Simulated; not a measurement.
Run report: Mn$_{3}$B$_{4}$, single-point calculation

System: Mn$_{3}$B$_{4}$ (Immm, 7 atoms in the cell).
Method: DFT PBE, scalar-relativistic, plane waves, PAW, spin-polarised.

The structure derives from an entry of the Crystallography Open Database. Figures and captions count atoms from 1; the log counts them from 0 in places.

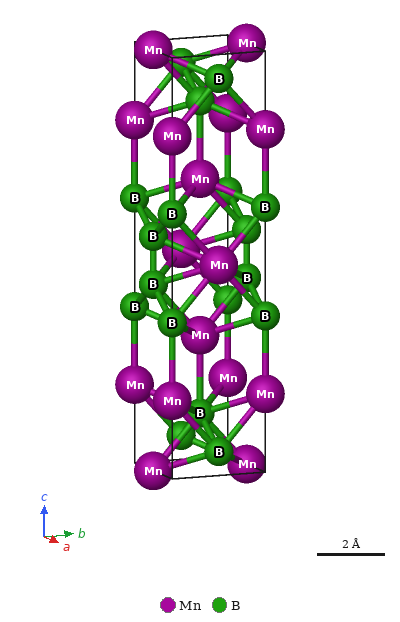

Figure 1. The structure (ball-and-stick view of the cell 2 times as large as that of the calculation, set on its symmetry axes, seen slightly off an axis). An atom can appear more than once, as a periodic image.

Key numbers:

| quantity | value |
| --- | --- |
| outcome | converged |
| space group (tolerance 0.01 Å) | Immm (71) |
| electrons treated | 57 |
| free energy | −12322.0334 eV |
| Fermi energy | 16.755 eV |
| gap on the k-point mesh | none (metallic) |
| net moment of the cell | 6.10 μB |
| integrated absolute moment | 6.73 μB |
| largest force (length of the vector) | 6.044 eV/Å |
| hardware | 2 threads of Arm Neoverse N1, 98 GiB of memory available, shared host |
| wall time | 64 s (CPU time 1.9 min) |
| peak memory | 1 GiB |

The program warns: the state was not tested for a lower one.

Input file:
```yaml
crystal:
  lattice:
    - [2.96, 0.0, 0.0]
    - [0.0, -3.032, 0.0]
    - [-1.48, 1.516, -6.43]
  atoms:
    - { symbol: Mn, position: [0.814, 0.814, 0.628], spin: 2.18 }
    - { symbol: Mn, position: [0.186, 0.186, 0.372], spin: 2.18 }
    - { symbol: Mn, position: [0.5, 0.0, 0.0], spin: 1.66 }
    - { symbol: B, position: [0.057, 0.557, 0.114], spin: -0.01 }
    - { symbol: B, position: [0.943, 0.443, 0.886], spin: -0.01 }
    - { symbol: B, position: [0.629, 0.629, 0.258], spin: -0.06 }
    - { symbol: B, position: [0.371, 0.371, 0.742], spin: -0.06 }
magnetization:
  spin_polarized: true
basis:
  ecutwfc: 420
  fft_grid_basis: typed
kpoints:
  mp_grid: { grid: [12, 12, 12] }
hamiltonian:
  xc: pbe
  pseudopotentials: { kind: paw }
scf:
  occupations: { method: gaussian, width: 0.05 }
  n_extra_bands: 11
output:
  forces: true
  stress: false
  eigenvalues: true
  bader: false
  write_density: false
  volumetric_format: npy
  populations: true
  band_densities:
    - { e_range: [-0.25, 0.25] }
    - { e_range: [-1.2, 0.0] }
    - { e_range: [0.0, 1.2] }
    - { e_range: [-14.55, -9.68] }
    - { e_range: [-9.68, -4.84] }
  dos:
    e_range: [-30, 8]
    de: 0.02
    method: { smearing: { sigma: 0.03, scheme: gaussian } }
    projected: { site_lists: { B: [B], Mn: [Mn] } }
checkpoint:
  read: start.run
  write: ck
  compress: false
  write_wavefunctions: false
  write_every: 100000
```

Launch command:
```bash
dft run input.yaml --threads 2 --pin off --max-ram 4096MiB --backend cpu --events-out ev --progress --plain --runs-dir out
```

The program's output:
```
Warning: checkpoint.read: spin seed differs: saved 7c913148f9ec…, current 325fbf4e1bc8…; the loaded state replaces the seed-built initial guess (but the starting_ns of a DFT+U solve that opens without the state's occupation matrices), so the run may converge into the producing seed's basin, or, where the symmetry group that follows from this deck's starting moments and starting_ns does not hold the saved magnetisation, lose that magnetisation at its first build. Where atoms have moved since the state was saved, this difference can also decide whether moments are moved with them. A self-consistent run of this deck without the state starts from its starting moments and, under a DFT+U term, its starting_ns
scf.n_extra_bands = 11 over 29 filled bands (N_el = 57.0): the run solves 40 bands
Engine: dft, aarch64-unknown-linux-gnu
Pseudopotentials: kind: paw
Pseudopotential: Mn, paw, valence charge 15, recommended cutoff 420 eV (normal), Mn.paw
Pseudopotential: B, paw, valence charge 3, recommended cutoff 420 eV (normal), B.paw
Functional definition: PBE
  parameter kappa = 0.804
  parameter beta = 0.06672455060314922
  exchange = pbe_x(kappa = kappa, mu = beta*pi^2/3)
  correlation = pbe_c(beta = beta)
Crystal: 7 atoms, lattice volume = 57.707 Å³
Basis set: ecut = 420 eV, 1097 PW (Γ), exchange–correlation on 40×48×96 points (8 copies of the dense FFT grid, shifted against one another)
Bands: 40, of which v1, the nominal top of the filled ones, is band 29 counted from 1 (28 counted from 0)
Symmetry: 8 space group operations
Space group: Immm (ITA 71), of the structure as read, at distance tolerance 3.9e-5 Å
Magnetic group: BNS 71.533 (UNI 631), of the structure as read, at distance tolerance 3.9e-5 Å
k-points: 280 of 1728
Non-local potential: Mn, projectors of the file, l = 0: 3, l = 1: 2, l = 2: 3, l = 3: 1
Non-local potential: B, projectors of the file, l = 0: 2, l = 1: 2, l = 2: 1
PAW form: soft (Blöchl's): semilocal exchange-correlation on the pseudo side does not see the compensation charge
PAW one-centre angular grid: Mn, 590 points (default); XC on 64 Gauss nodes
PAW one-centre angular grid: B, 110 points (default); XC on 64 Gauss nodes
Initial density: read from a saved state, or passed on in memory by an earlier SCF of this step, an earlier step, the calling program or the single point that the run made first
Stability of the state it starts from, as read at its close in the collinear treatment: not read negative (Ritz values of 1 − χ₀K, real part plus size of imaginary part, from 0.71 to 0.81, by its mixing steps under the symmetry group of the SCF that read it); its run was given moments
Starting moments: Σ|m| = 6.16 μB on 7 of 7 sites; this step starts from the density that it was given
Initial wavefunctions: pseudopotential atomic-orbital guess
Functional: x = pbe(κ = 0.804, μ = 0.2195149727645171), c = pbe(β = 0.06672455060314922)
iter 1 solved again at ethr=1.11e-7 eV; its pass at ethr=3.10e-3 eV (dr2=6.31e-5 eV) is discarded
SCF iter   1: F=—  HF=-12322.033414 eV  |F-HF|=—  |Δ(HF+E_count)|=         —  Δρ=1.67e-6 (↑1.67e-6 ↓1.56e-6)  dr2=7.06e-9  dr2_m=1.96e-11  M=6.103 μB ∫|m|=6.726 μB  β_m=0.30  ethr=1.11e-7  ⟨swp⟩=3.0  Hψ=144029  notcnv=0
eigensolver tolerance schedule: the retry pair's looser diagonalisation over-reported the residual by 8942.74 of it (diagonalisation noise at 0.47 of the residual, at the tolerance the schedule requests for it); recorded, not acted on — ethr = c·dr2/N_el stays at c = 1.0e-1
preconditioner: auto → Kerker (q_TF=auto, 2.723 Å⁻¹)  [metal: Δε(μ)=0.003 eV  Ē_g=8.017 eV  σ=0.050 eV  W_gap=0.04  n_scr=20 (ndim 8)  ℏωp=28.1 eV  f_vac=0.000  D(μ)=3.43/eV (n_scr^D=42)]
spin=Collinear: Kerker preconditioning applied to the charge; magnetization (m = ρ↑ − ρ↓) channel mixes plain (no charge-response kernel on spin).
SCF iter   2: F=-12322.033414 eV  HF=-12322.033414 eV  |F-HF|=1.47e-9  |Δ(HF+E_count)|=   2.25e-8  Δρ=9.72e-7 (↑9.72e-7 ↓6.95e-7)  dr2=1.47e-9  dr2_m=8.07e-11  M=6.103 μB ∫|m|=6.726 μB  ethr=1.24e-11  ⟨swp⟩=6.4  Hψ=86200  notcnv=0
SCF 1 converged in 2 iterations: F = -12322.033414 eV  dr2 = 1.47e-9
  greatest PAW one-centre occupation: 1.000 electrons in one spin orbital (limit 2), on the Mn atom at site 2 (counted from 0), in its partial waves of l = 1
SCF converged after 2 iterations
Magnetization: 6.1031 μB (31.5515 up, 25.4485 down)
Absolute magnetization: 6.7270 μB (∫|ρ↑−ρ↓|, with the PAW one-centre terms)
Spin contamination: 0.1261 ħ² per cell (⟨S²⟩ above its minimum at these occupations)
Per-site moments (μB) at R_I (Å): [(2.1772873228908747, 0.9247707515679562), (2.1772873228908747, 0.9247707515679562), (1.6591217011655424, 0.9247707515679562), (-0.006475857205944675, 0.6047414999999999), (-0.006475857205944725, 0.6047414999999999), (-0.06372046018600104, 0.720131891644857), (-0.06372046018600121, 0.7201318916448571)]
Free energy (F): -12322.033414 eV
Harris-Foulkes:  -12322.033414 eV  (|F-HF|=1.47e-9)
Internal energy: -12322.029132 eV  (E = F + TS)
E sigma→0 (E₀):  -12322.031273 eV
Entropy (-TS):   -0.004282 eV (-0.612 meV/atom)
Fermi energy:    16.754671 eV
--- Per-component energies (eV) ---
  E_band       = -531.554733
  E_kinetic    = 1125.171766
  E_local      = -5739.002508  (includes V_loc(G=0)·N_el)
  E_nonlocal   = 768.246797
  E_hartree    = 2409.016378
  E_xc         = -476.107520
  E_vxc        = -597.940947  (∫ρ·V_xc dr)
  E_paw        = -4214.352586  (= ΣΔE_a)
  E_vpaw       = -906.062570  (= ΣTr[D̂ρ^β])
  E_aug_tail   = -0.000043  (compensation charges beyond the density's cutoff)
  E_ewald      = -6195.001417
  E_smearing   = -0.004282  (= −TS)
  E_closure    = 0.000000  (closes the sum)
  Σ components = -12322.033414   (vs F -12322.033414, Δ=0.00e0)
--- Forces (eV/Å), atoms counted from 1 ---
  atom   1  Mn     0.00000000     0.00000000    -0.25653730
  atom   2  Mn     0.00000000     0.00000000     0.25653730
  atom   3  Mn     0.00000000     0.00000000     0.00000000
  atom   4  B      0.00000000     0.00000000    -6.04428320
  atom   5  B      0.00000000     0.00000000     6.04428320
  atom   6  B      0.00000000     0.00000000    -1.74660856
  atom   7  B      0.00000000     0.00000000     1.74660856
  max |Σ_I F_I| component: 8.88e-16 eV/Å
--- Band table (eV; the first three rows and the last of 560) ---
  k-point 0 ↑: bands = ["-63.7812", "-63.5705", "-63.5333", "-32.6760", "-32.5257", "-32.4497", "-32.3980", "-32.3081", "-32.2980", "-32.2665", "-32.2193", "-32.2138", "2.2292", "5.4258", "7.2185", "11.7393", "12.1523", "12.6871", "12.7729", "12.9444", "12.9919", "13.0245", "13.1641", "13.9492", "15.0580", "15.1880", "15.4226", "15.4850", "15.8875", "16.1460", "16.6018", "17.0323", "17.5177", "17.5447", "19.2936", "19.4164", "21.9691", "23.6946", "23.8013", "24.1275"]
  k-point 1 ↑: bands = ["-63.7812", "-63.5705", "-63.5333", "-32.6760", "-32.5258", "-32.4522", "-32.3943", "-32.3081", "-32.2979", "-32.2677", "-32.2193", "-32.2139", "2.2377", "5.3641", "7.2997", "11.6838", "12.1997", "12.6928", "12.7675", "12.9230", "12.9724", "13.0207", "13.1666", "13.9706", "15.0613", "15.2149", "15.4173", "15.4765", "15.8718", "16.1480", "16.5615", "16.9891", "17.4337", "17.6150", "19.3865", "19.5074", "21.9445", "23.6941", "23.7003", "24.1218"]
  k-point 2 ↑: bands = ["-63.7812", "-63.5705", "-63.5332", "-32.6760", "-32.5258", "-32.4579", "-32.3853", "-32.3081", "-32.2976", "-32.2710", "-32.2193", "-32.2141", "2.2614", "5.2137", "7.5062", "11.5611", "12.2941", "12.7092", "12.7535", "12.8656", "12.9219", "13.0091", "13.1730", "14.0288", "15.0707", "15.2947", "15.4025", "15.4530", "15.8289", "16.1535", "16.4730", "16.8842", "17.2212", "17.7879", "19.6296", "19.7406", "21.8695", "23.4455", "23.6925", "24.1070"]
  k-point 279 ↓: bands = ["-61.8341", "-60.9984", "-60.9984", "-30.8547", "-30.7160", "-30.5085", "-29.9309", "-29.9304", "-29.8429", "-29.8404", "-29.7342", "-29.7317", "5.9620", "7.4652", "8.4600", "9.2246", "11.1889", "11.2277", "12.0337", "12.0662", "12.9910", "13.0782", "13.1850", "15.3021", "15.3127", "17.8139", "18.2572", "18.4595", "18.5111", "18.7881", "18.8561", "18.9509", "19.6412", "19.9264", "20.0748", "21.2470", "21.6015", "21.9356", "23.3243", "24.8941"]
--- Löwdin populations: 7 sites ---
  site symbol       q [e]    m [muB]
     0     Mn     14.2813     2.3674
     1     Mn     14.2813     2.3674
     2     Mn     14.1689     1.7624
     3      B      3.4380    -0.0199
     4      B      3.4380    -0.0199
     5      B      3.5701    -0.1627
     6      B      3.5701    -0.1627
  spilling = 0.004426 (of n_electrons = 57.000000)
--- Band densities, each state counted as filled ---
  window                                       electrons  max residual (eV)  cut levels
  e_range: [-0.25, 0.25]             1.032407 + 0.725116             4.7e-4           0
  e_range: [-1.2, 0]                 4.520255 + 1.540509             8.7e-6           0
  e_range: [0, 1.2]                  1.635995 + 2.903935             4.9e-4           0
  e_range: [-14.55, -9.68]           1.858796 + 1.837963             3.3e-6           0
  e_range: [-9.68, -4.84]            4.320602 + 3.641782             4.7e-6           0
```

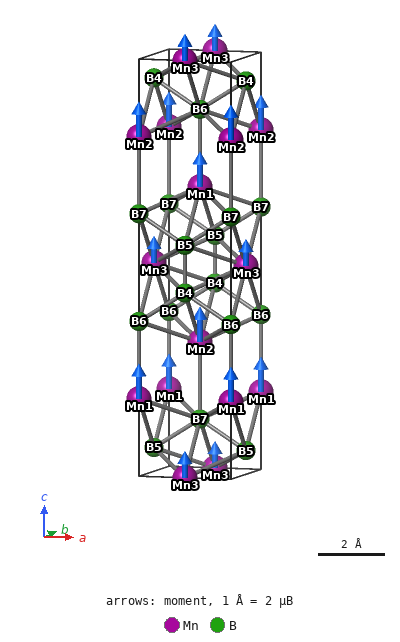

Figure 2. Magnetic moments of the sites as blue arrows (ball-and-stick view of the cell 2 times as large as that of the calculation, set on its symmetry axes, seen slightly off an axis; atoms are numbered from 1 in the order of the input); small moments hardly show. The run is collinear, so the axis drawn is arbitrary. Site moments: Mn1, Mn2 (2.18 μB); Mn3 (1.66 μB); B6, B7 (−0.06 μB). They are counted near the atoms and needn't add up to the moment of the cell.

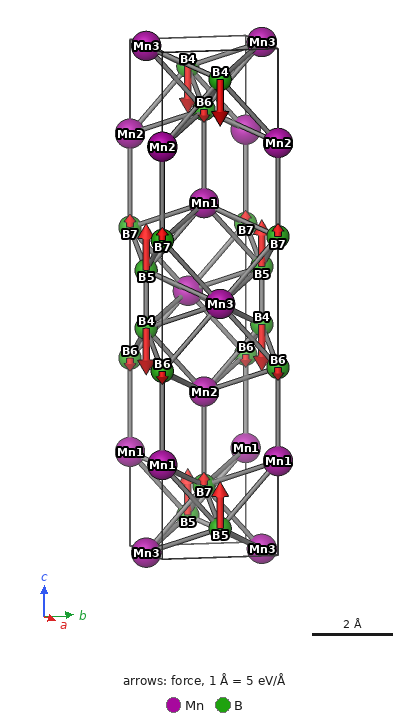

Figure 3. Forces on the atoms as red arrows (ball-and-stick view of the cell 2 times as large as that of the calculation, set on its symmetry axes, seen slightly off an axis; atoms are numbered from 1 in the order of the input); the smallest are left out. The largest act on B4, B5 (6.04 eV/Å). The geometry is not a stationary point of this energy.
